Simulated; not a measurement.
# Bands by layer and vacuum level of monolayer T-NbTe2, part 2 of 3

Wanted: the bands by layer, the work function or ionisation potential, and valence spectra of monolayer T-NbTe2. The plain 1×1 cell leaves out the charge-density wave that the real sheet forms.

DFT, PBEsol, plane-wave PAW, default files, scalar-relativistic (the session's first sound run).

So far, work function, upper face (eV): step 3 (relaxation) 4.71.

### Step 4. Bands by layer

The main run: bands along the zone's path, the projected DOS and the planar potential.

The input, input.yaml:

```yaml
crystal:
  lattice:
    - [3.7204640794, 3.0e-10, 0.0]
    - [-1.86023204, 3.2220164065, 0.0]
    - [0.0, 0.0, 18.6365772019]
  atoms:
    - { symbol: Te, position: [0.3333333333, 0.6666666667, 0.5961024613] }
    - { symbol: Nb, position: [0.0, 0.0, 0.5] }
    - { symbol: Te, position: [0.6666666667, 0.3333333333, 0.4038975387] }
kpoints:
  mp_grid: { grid: [12, 12, 1] }
scf:
  occupations: { method: fermi_dirac, width: 0.05 }
  n_extra_bands: 8
hamiltonian:
  xc: pbesol
  pseudopotentials: { kind: paw }
output:
  forces: true
  write_potential: true
  volumetric_format: []
  efg: { contact_densities: true }
  dos:
    projected: true
    de: 0.05
    e_range: [-30, 12]
    method: { smearing: { sigma: 0.15, scheme: gaussian } }
  eigenstates:
    kpoints:
      - [0.33333333, 0.33333333, 0.0]
      - [0.31666667, 0.31666667, 0.0]
      - [0.3, 0.3, 0.0]
      - [0.28333333, 0.28333333, 0.0]
      - [0.26666667, 0.26666667, 0.0]
      - [0.25, 0.25, 0.0]
      # [... 40 more points ...]
      - [0.36666667, 0.26666667, 0.0]
      - [0.35, 0.3, 0.0]
    e_range: [-8.0, 4.0]
    unfold:
      supercell_matrix: [[1, 0, 0], [0, 1, 0], [0, 0, 1]]
      layers:
        axis: 3
        edges: [0.187803, 0.426826, 0.451217, 0.548783, 0.573174, 0.812197]
```

Started as:

```sh
> dft run input.yaml --threads 2 --pin off --max-ram 4096MiB --backend cpu --events-out ev --progress --plain --runs-dir out
```

Numbers of over 12 decimals in the logs are rounded to 6 here.

The log of the run:

```text
[...]
Nb, Te: output.efg is read without spin–orbit coupling, which moves field gradients at and beside such atoms by some per cent and up to a factor of two; PAW files take it under magnetization.noncollinear and magnetization.spin_orbit
[...]
Crystal: 3 atoms, lattice volume = 223.404 Å³
Basis set: ecut = 420 eV, 4395 PW (Γ), exchange–correlation on 50×50×250 points (8 copies of the dense FFT grid, shifted against one another)
Bands: 31, of which v1, the nominal top of the filled ones, is band 23 counted from 1 (22 counted from 0)
Symmetry: 12 space group operations
[...]
k-points: 19 of 144
[...]
SCF iter   1: F=—  HF=-18299.621121 eV  |F-HF|=—  |Δ(HF+E_count)|=         —  Δρ=1.90e-3  dr2=5.96e-3  ethr=1.77e-3  ⟨swp⟩=8.9  Hψ=3039  notcnv=0  defer=7
[...]
SCF iter   7: F=-18299.620738 eV  HF=-18299.620738 eV  |F-HF|=1.10e-8  |Δ(HF+E_count)|=   4.09e-8  Δρ=2.43e-6  dr2=4.71e-8  ethr=2.22e-10  ⟨swp⟩=17.5  Hψ=4423  notcnv=0
SCF 1 converged in 7 iterations: F = -18299.620738 eV  dr2 = 4.71e-8
[...]
SCF converged after 7 iterations
Free energy (F): -18299.620738 eV
[...]
Internal energy: -18299.599745 eV  (E = F + TS)
E sigma→0 (E₀):  -18299.610241 eV
Entropy (-TS):   -0.020993 eV (-6.998 meV/atom)
Fermi energy:    1.110623 eV
[...]
--- Forces (eV/Å), atoms counted from 1 ---
  atom   1  Te    -0.00000000    -0.00000000     0.05155878
  atom   2  Nb    -0.00000000    -0.00000000     0.00000000
  atom   3  Te     0.00000000     0.00000000    -0.05155878
  max |Σ_I F_I| component: 1.16e-18 eV/Å
--- PAW observables at the nuclei: V_zz in 10²¹ V/m², potentials from the cell's mean, atoms counted from 1 ---
  atom   1  Te V_zz =   -17.244732   η = 0.0000   by run symmetry: allowed
            electrostatic potential = -8638.927430 V   contact ρ = 1466657.032783 e/Å³
  atom   2  Nb V_zz =    -8.698604   η = 0.0000   by run symmetry: allowed
            electrostatic potential = -6125.701316 V   contact ρ = 540024.761073 e/Å³
  atom   3  Te V_zz =   -17.244732   η = 0.0000   by run symmetry: allowed
            electrostatic potential = -8638.927430 V   contact ρ = 1466657.032783 e/Å³
--- Band table (eV; the first three rows and the last of 19) ---
  k-point 0: bands = [... 19 lower, -0.6845, 1.1310, 1.1602, 1.1602, 2.0862, 2.0862, 4.9424, 4.9424, ... 4 higher]
  k-point 1: bands = [... 19 lower, -0.3562, 0.6539, 0.8995, 1.1142, 2.1104, 2.3073, 4.4043, 4.8265, ... 4 higher]
  k-point 2: bands = [... 19 lower, -0.5544, -0.0345, 0.5118, 0.9979, 2.2109, 2.5675, 3.7504, 4.6470, ... 4 higher]
  k-point 18: bands = [... 19 lower, -1.6868, -1.3744, -1.3744, 2.2184, 2.2681, 2.2681, 4.2049, 4.2049, ... 4 higher]
```

The job ended after 10 s (2 threads of Arm Neoverse V2, shared host; peak memory 0.57 GiB).

This step gave:

```
free energy                                    : -18299.6207 eV
energy at zero smearing                        : -18299.6102 eV
zero of energy                                 : Fermi level
share of occupied states in no projected shell : 0.0101 of the occupied states in the window
DOS at the Fermi level                         : 2.510 states/eV/cell
work function, upper face                      : 4.712 eV
work function, lower face                      : 4.712 eV
```

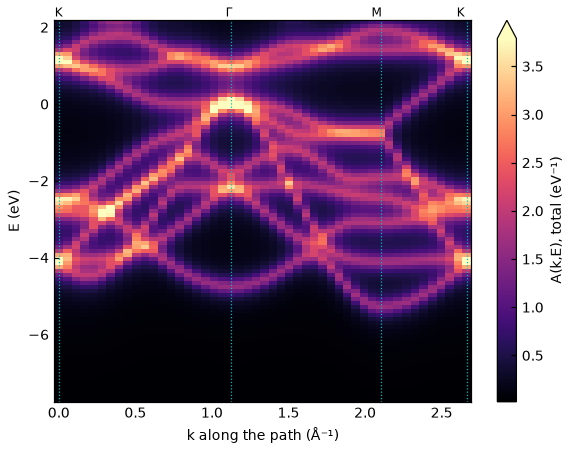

A(k,E), total over k along the path and E. Zero: Fermi level.

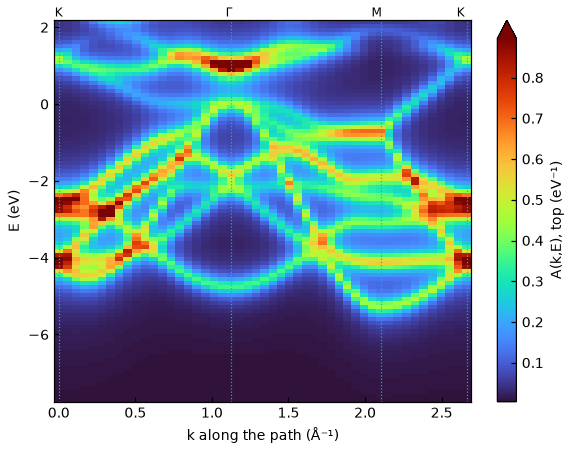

A(k,E), top over k along the path and E. Zero: Fermi level.

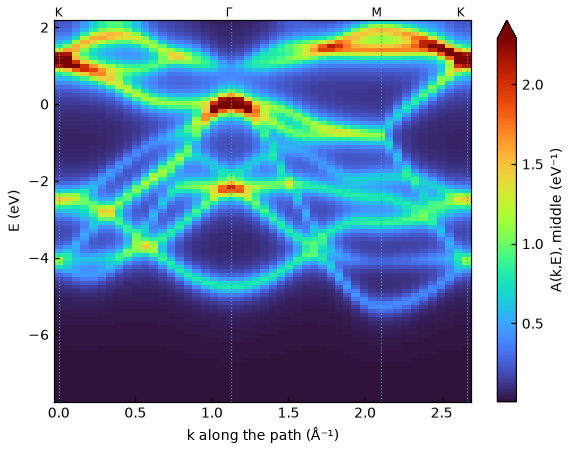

A(k,E), middle over k along the path and E. Zero: Fermi level.

Peaks of A(k,E) at the labelled points: for each region the eleven nearest the zero at most, each over 6 % of that point's highest, and the highest may be left out; weight and spread sum the levels within three half widths or 0.3 eV, so near peaks share levels. Peaks of the spectral function, the first 40 of 46 rows:

| point | weight on | E (eV) | A (1/eV) | weight near the peak | rms spread of levels (eV) |
| --- | --- | --- | --- | --- | --- |
| K | total | -4.08 | 4.523 | 3 | 0.057 |
| K | total | -2.5 | 3.754 | 3 | 0.147 |
| K | total | 1.14 | 4.764 | 3 | 0.023 |
| K | top | -4.1 | 1.224 | 0.816 | 0.059 |
| K | top | -2.76 | 0.875 | 0.853 | 0.155 |
| K | top | -2.52 | 0.96 | 0.853 | 0.155 |
| K | top | 1.16 | 0.473 | 0.292 | 0.014 |
| K | middle | -4.08 | 1.122 | 0.724 | 0.05 |
| K | middle | -2.48 | 1.468 | 0.956 | 0.083 |
| K | middle | 1.14 | 3.402 | 2.152 | 0.024 |
| Γ | total | -4.76 | 1.63 | 1 | 0 |
| Γ | total | -2.18 | 3.585 | 3 | 0.183 |
| Γ | total | 0.04 | 4.947 | 3 | 0.014 |
| Γ | total | 0.98 | 3.427 | 2 | 0 |
| Γ | top | -4.76 | 0.36 | 0.222 | 0 |
| Γ | top | -2.16 | 0.478 | 0.532 | 0.191 |
| Γ | top | -1.8 | 0.578 | 0.532 | 0.191 |
| Γ | top | 0.04 | 0.442 | 0.241 | 0.014 |
| Γ | top | 0.98 | 1.159 | 0.713 | 0 |
| Γ | middle | -4.76 | 0.808 | 0.495 | 0 |
| Γ | middle | -2.18 | 2.088 | 1.458 | 0.136 |
| Γ | middle | 0.04 | 3.263 | 2.035 | 0.012 |
| Γ | middle | 0.96 | 0.46 | 0.188 | 0 |
| M | total | -5.28 | 1.673 | 1 | 0 |
| M | total | -4.1 | 1.746 | 1 | 0 |
| M | total | -3.08 | 1.875 | 1 | 0 |
| M | total | -2.42 | 2.009 | 2 | 0.265 |
| M | total | -1.92 | 1.96 | 2 | 0.265 |
| M | total | -0.76 | 2.896 | 2 | 0.076 |
| M | total | 1.42 | 1.872 | 2 | 0.257 |
| M | total | 1.9 | 1.877 | 2 | 0.257 |
| M | top | -5.28 | 0.454 | 0.271 | 0 |
| M | top | -4.1 | 0.586 | 0.346 | 0 |
| M | top | -3.08 | 0.408 | 0.214 | 0 |
| M | top | -2.42 | 0.407 | 0.471 | 0.26 |
| M | top | -1.9 | 0.524 | 0.471 | 0.26 |
| M | top | -0.7 | 0.699 | 0.471 | 0.07 |
| M | top | 1.92 | 0.101 | 0.057 | 0.158 |
| M | middle | -5.28 | 0.414 | 0.245 | 0 |
| M | middle | -4.1 | 0.279 | 0.136 | 0 |

The DOS has structure finer than the step of the table below, so its rows give means over 1 eV, whole bins alone (the curve runs from -14.2 to 5.03 eV). Peaks (eV: height): total -10.8: 4.26, -4.1: 5.30, 1.2: 4.72, 3.6: 4.41; Te 5p -4.1: 3.92, -2.0: 2.69, -1.5: 2.25, 3.6: 1.78; Nb 4d -2.2: 1.60, -0.1: 2.11, 1.7: 3.08, 3.6: 1.72; Te 5s -10.7: 3.59; Nb 5s -12.1: 0.227, -11.4: 0.206, -4.6: 0.205, 3.6: 0.310.

* holds the states left over by the projection beside any projected weight of its own. DOS against E, zero at the Fermi level; means over each step; values in states/eV/cell:

| E (eV) | total | Te 5p | Nb 4d | Te 5s | Nb 5s | Nb 5p* | Te 4d |
| --- | --- | --- | --- | --- | --- | --- | --- |
| -13 | 0.00260 | 2.3e-5 | 3.7e-6 | 0.00156 | 0.00100 | 0 | 3.1e-8 |
| -12 | 0.585 | 0.0159 | 0.00398 | 0.393 | 0.170 | 0.00242 | 2.7e-5 |
| -11 | 3.08 | 0.0710 | 0.283 | 2.57 | 0.131 | 0.0198 | 1.8e-4 |
| -10 | 0.333 | 0.00409 | 0.0241 | 0.300 | 0.00230 | 0.00275 | 1.6e-5 |
| -9 | 0 | 0 | 0 | 0 | 0 | 0 | 0 |
| -8 | 0 | 0 | 0 | 0 | 0 | 0 | 0 |
| -7 | 0 | 0 | 0 | 0 | 0 | 0 | 0 |
| -6 | 0.00164 | 0.00102 | 3.8e-4 | 6.9e-6 | 2.2e-4 | 1.1e-5 | 5.9e-7 |
| -5 | 0.923 | 0.574 | 0.209 | 0.0271 | 0.104 | 0.00859 | 3.8e-4 |
| -4 | 2.73 | 1.91 | 0.576 | 0.0836 | 0.117 | 0.0454 | 8.7e-4 |
| -3 | 3.10 | 1.91 | 1.01 | 0.0908 | 0.0411 | 0.0459 | 0.00128 |
| -2 | 3.40 | 2.18 | 1.05 | 0.0856 | 0.0247 | 0.0583 | 0.00148 |
| -1 | 1.86 | 1.20 | 0.583 | 0.0301 | 0.00929 | 0.0389 | 6.6e-4 |
| 0 | 1.69 | 0.497 | 1.14 | 0.0108 | 0.00663 | 0.0351 | 9.3e-4 |
| 1 | 2.76 | 0.948 | 1.72 | 0.0137 | 0.0244 | 0.0486 | 6.1e-4 |
| 2 | 1.96 | 0.408 | 1.42 | 0.0146 | 0.0551 | 0.0565 | 4.8e-4 |
| 3 | 2.14 | 0.871 | 0.964 | 0.0827 | 0.0269 | 0.190 | 0.00131 |
| 4 | 1.71 | 0.591 | 0.581 | 0.0662 | 0.105 | 0.371 | 6.7e-4 |

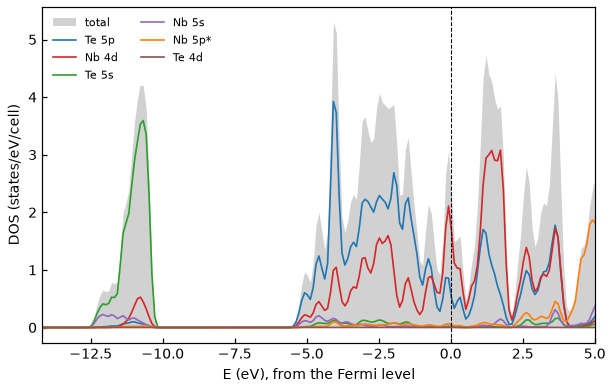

DOS, plotted against E.

This run's widths, added to any smearing of the DOS itself: Gaussian 0.45 eV, Lorentzian 0.05 eV plus 0.05 an eV of depth. The intensity by binding energy, zero at the Fermi level; values in % of the maximum within 13 eV:

| binding energy (eV) | 21.2 eV | 40.8 eV | 100 eV | 1486.7 eV | 5950 eV |
| --- | --- | --- | --- | --- | --- |
| 0 | 42.9 | 44.8 | 13.6 | 32.6 | 13.1 |
| 2 | 87.8 | 86.6 | 48.4 | 92.6 | 59.8 |
| 4 | 68.2 | 66.0 | 44.3 | 80.0 | 56.7 |
| 6 | 2.17 | 2.22 | 1.99 | 2.97 | 2.34 |
| 8 | 0.625 | 0.879 | 2.23 | 2.14 | 2.30 |
| 10 | 2.80 | 6.23 | 26.8 | 22.6 | 26.9 |
| 12 | - | 5.27 | 28.0 | 23.4 | 28.4 |
| 14 | - | 0.501 | 2.09 | 1.80 | 2.12 |

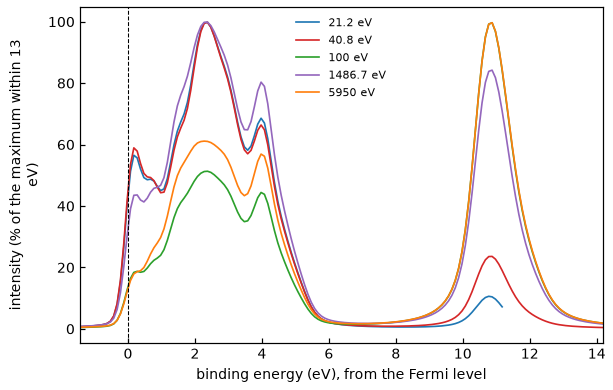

Intensity against binding energy.

Maxima picked by a test of local sharpness, so broad peaks and shoulders can be missing; peaks within 0.45 eV of a curve's cut are left out. Valence peaks, by row:

| photon energy (eV) | binding energy (eV) | height (% of the maximum within 13 eV) | main shell | its share (%) |
| --- | --- | --- | --- | --- |
| 21.2 | 4 | 68.68 | Te 5p | 59.79 |
| 21.2 | 2.35 | 100 | Nb 4d | 57.56 |
| 21.2 | 0.2 | 56.98 | Nb 4d | 80.48 |
| 40.8 | 10.85 | 23.71 | Te 5s | 52.07 |
| 40.8 | 4 | 66.45 | Te 5p | 54.16 |
| 40.8 | 2.35 | 100 | Nb 4d | 62.15 |
| 40.8 | 0.2 | 59.37 | Nb 4d | 83.4 |
| 100 | 10.85 | 100 | Te 5s | 96.56 |
| 100 | 4 | 44.58 | Te 5p | 75.6 |
| 100 | 2.35 | 51.36 | Te 5p | 67.67 |
| 1487 | 10.85 | 84.51 | Te 5s | 90.48 |
| 1487 | 4 | 80.57 | Te 5p | 73.84 |
| 1487 | 2.35 | 100 | Te 5p | 61.34 |
| 1487 | 0.2 | 43.99 | Nb 4d | 61.07 |
| 5950 | 10.85 | 100 | Te 5s | 96.86 |
| 5950 | 4 | 57.16 | Te 5p | 85.47 |
| 5950 | 2.3 | 61.14 | Te 5p | 82.78 |

From the Fermi level. Planar mean, electrostatic potential against z:

| z (Å) | planar mean, electrostatic potential (eV) |
| --- | --- |
| 0 | 4.71 |
| 2 | 4.71 |
| 4 | 4.71 |
| 6 | 3.89 |
| 8 | -3.23 |
| 10 | -5.97 |
| 12 | -0.257 |
| 14 | 4.69 |
| 16 | 4.71 |
| 18 | 4.71 |

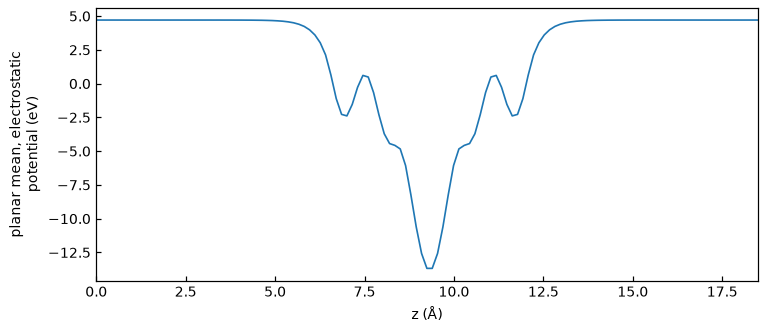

Planar mean, electrostatic potential, plotted against z.

Shapes are the site's partial DOS without matrix elements, which overweights lines from ligand s bands. Intensity, Nb L-beta2 against emission energy less the core level's binding energy, zero at the Fermi level; read off at these points:

```
emission energy less the core level's binding energy (eV)  intensity, Nb L-beta2 (% of the unpolarised maximum)
                                                    -14.0                                                  2.61
                                                    -13.0                                                  4.21
                                                    -12.0                                                  8.03
                                                    -11.0                                                  13.2
                                                    -10.0                                                  10.9
                                                     -9.0                                                  7.52
                                                     -8.0                                                  7.51
                                                     -7.0                                                  10.3
                                                     -6.0                                                  18.4
                                                     -5.0                                                  37.8
                                                     -4.0                                                  66.5
                                                     -3.0                                                  93.6
                                                     -2.5                                                  99.9
                                                     -2.0                                                  95.9
                                                     -1.0                                                  78.1
                                                      0.0                                                  57.8
                                                      1.0                                                  25.5
```

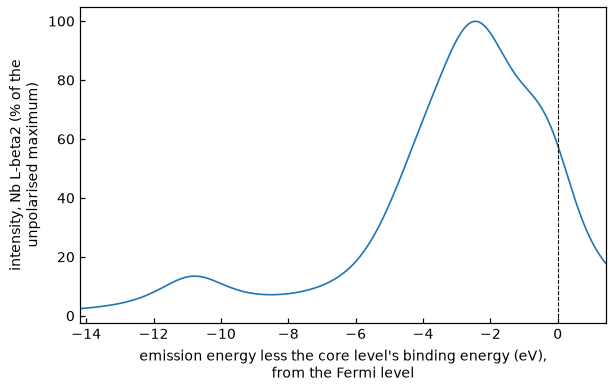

Intensity, Nb L-beta2, plotted against emission energy less the core level's binding energy.

Sums over each group's atoms; left-over states aren't shared out by site. Site centres, by row:

```
  group  element  shell  occupied states  centre of occupied part (eV)  centre up to the window's top (eV)
layer 1       Te     5s            1.797                        -10.25                              -9.544
layer 1       Te     5p            4.077                        -2.799                               -1.41
layer 1       Te     4d         0.002721                        -2.833                             -0.7576
layer 2       Nb     5s           0.6041                        -7.764                              -3.905
layer 2       Nb     4d            4.367                        -2.869                             -0.2739
layer 3       Te     5s            1.797                        -10.25                              -9.544
layer 3       Te     5p            4.077                        -2.799                               -1.41
layer 3       Te     4d         0.002721                        -2.833                             -0.7576
```

Shapes are the site's partial DOS without matrix elements, which overweights lines from ligand s bands. Emission peaks, by row:

```
      line  energy (eV)  height (%)
Nb L-beta2        -10.8       13.47
Nb L-beta2        -2.45         100
```

Recipe: projected DOS times atomic cross section and asymmetry factor (unpolarised light, 90° from the beam), occupied states only, Fermi edge at 300 K, a Lorentzian width of 0.05 eV growing by 0.05 eV per eV of binding energy, and a resolution of 0.45 eV. Each atom is damped by exp[−depth/(λ cos θ)], θ = 75° from the normal, λ from the universal curve. Curves are cut 10 eV under the photon energy, above any shell that the free atom's threshold puts out of reach, or at the lower edge of the window: 11.2 eV at 21.2 eV, 14.2 eV at 40.8 eV, 14.2 eV at 100 eV, 14.2 eV at 1486.7 eV and 14.2 eV at 5950 eV. A star in tables and legends marks shells that hold the states left over by the projection (1.0 % of the filled ones), a stand-in for orbitals that the files don't project on. Matrix elements of the solid and inelastic losses aren't modelled, nor non-dipole terms, which matter above 3 keV.

How the area divides among the shells (%):

```csv
shell,21.2 eV,40.8 eV,100 eV,1486.7 eV,5950 eV
Te 5s,0.3,6.3,51.1,29.0,45.9
Te 5p,45.6,38.0,37.1,47.0,48.1
Nb 5s,0.0,0.2,1.4,1.1,1.6
Nb 4d,54.0,55.5,9.5,22.5,4.2
```

Cross sections used, in Mb an electron:

```csv
shell,21.2 eV,40.8 eV,100 eV,1486.7 eV,5950 eV
Te 5s,0.034,0.053,0.042,8.4e-4,6.2e-5
Te 5p,1.4,0.15,0.020,6.2e-4,3.1e-5
Nb 5s,0.024,0.027,0.014,2.0e-4,1.3e-5
Nb 4d,5.1,1.1,0.023,6.5e-4,5.9e-6
```

Regions along c: top from 10.7 to 15.1 Å, middle from 8.4 to 10.2 Å.

States with weight above 0.08 nearest the zero at K of the zone, within the window kept, -5.3 to 1.9 eV (levels that the program groups as degenerate share a row):

| E (eV) | weight, total | weight, top | weight, middle |
| --- | --- | --- | --- |
| -4.17 | 1.00 | 0.30 | 0.16 |
| -4.05 | 2.00 | 0.51 | 0.57 |
| -2.80 | 1.00 | 0.38 | 0.07 |
| -2.48 | 2.00 | 0.47 | 0.88 |
| 1.11 | 1.00 | 0.03 | 0.82 |
| 1.16 | 2.00 | 0.27 | 1.33 |

States with weight above 0.08 nearest the zero at Γ of the zone, within the window kept, -5.3 to 1.9 eV (levels that the program groups as degenerate share a row):

| E (eV) | weight, total | weight, top | weight, middle |
| --- | --- | --- | --- |
| -4.75 | 1.00 | 0.22 | 0.49 |
| -2.18 | 2.00 | 0.23 | 1.25 |
| -1.79 | 1.00 | 0.31 | 0.21 |
| 0.02 | 1.00 | 0.17 | 0.46 |
| 0.05 | 2.00 | 0.08 | 1.57 |
| 0.98 | 2.00 | 0.71 | 0.19 |

States with weight above 0.08 nearest the zero at M of the zone, within the window kept, -5.3 to 1.9 eV (levels that the program groups as degenerate share a row):

```
E (eV)  weight, total  weight, top  weight, middle
 -5.28           1.00         0.27            0.24
 -4.11           1.00         0.35            0.14
 -3.09           1.00         0.21            0.49
 -2.43           1.00         0.19            0.41
 -1.90           1.00         0.28            0.33
 -0.83           1.00         0.14            0.55
 -0.68           1.00         0.33            0.15
  1.40           1.00         0.01            0.95
  1.92           1.00         0.05            0.81
```

The largest force component on a free atom is 0.052 eV/Å, a little over the usual target of 0.03 eV/Å. At the Fermi level the DOS is 2.51 states/eV a cell, and on the broadened curves Nb 4d holds 73 % of the total there.

(Part 2 of 3 ends here.)

[Logs are printed without paths, hosts, clocks, repeated set-up lines and the standing remarks that a program may print on its own settings, such as how far it seeks lower states.]

[Hosts, paths, dates, database ids (printed as entryN), source tags and the programs' standing remarks are cut or masked in the printed files.]

[Maps of the electrostatic potential energy from the program leave out the sawtooth potential of an applied field or a dipole correction, so their vacuum need not be flat; work functions include it.]
